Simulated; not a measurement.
# CH₂ClF: reflectivity and absorption

CH₂ClF in the monoclinic space group P2₁; a = 5.021 Å, b = 4.148 Å, c = 6.768 Å and β = 108.2°. The response was computed with PBE, from independent transitions between the bands, on a mesh of 6 × 6 × 4 k-points, with Gaussian lines of 0.17 eV full width. The curves follow from the dielectric function for the field along x.

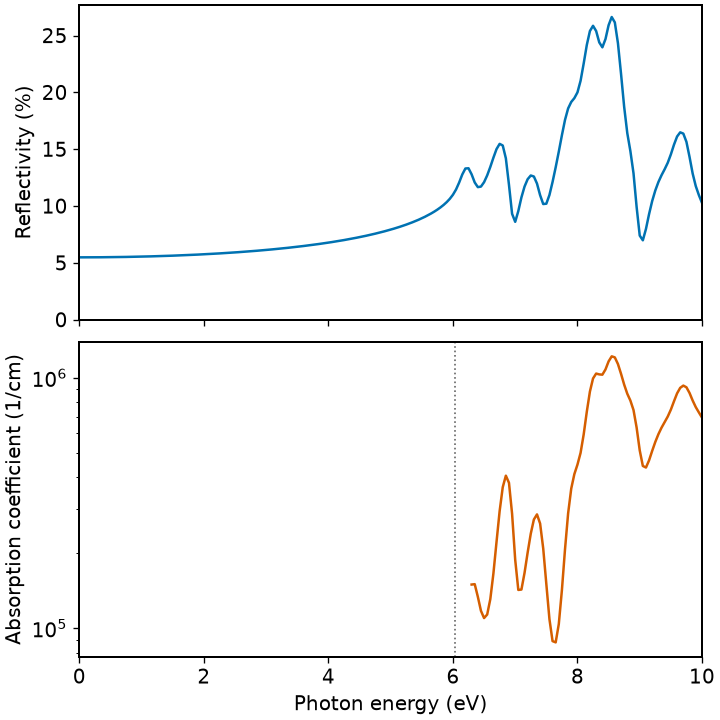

At normal incidence a surface in air reflects 5.8 % of light of 2.0 eV. The dotted line marks the smallest vertical gap on the mesh, 6.03 eV. The absorption curve is drawn from 6.3 eV on, since nearer the gap the width of the lines shapes it. At 7.5 eV the coefficient is 150000 per cm, so the intensity falls to 1/e within 66.6 nm.

Weak waves in the curves can still stem from the k-mesh. No excitons are included, and in a crystal with so wide a gap they dominate the measured onset. Local fields are left out too. Since PBE tends to underestimate gaps, a measured spectrum probably starts at higher energy, and what the run absorbs below the true gap is an error of the functional.

Run time: 64 s on 4 threads of Arm Neoverse V1, shared host (SCF and optical response, PBE, H2CClF, 10 atoms, k-mesh 5×6×4, cutoff 420 eV, dense mesh 6×6×4).
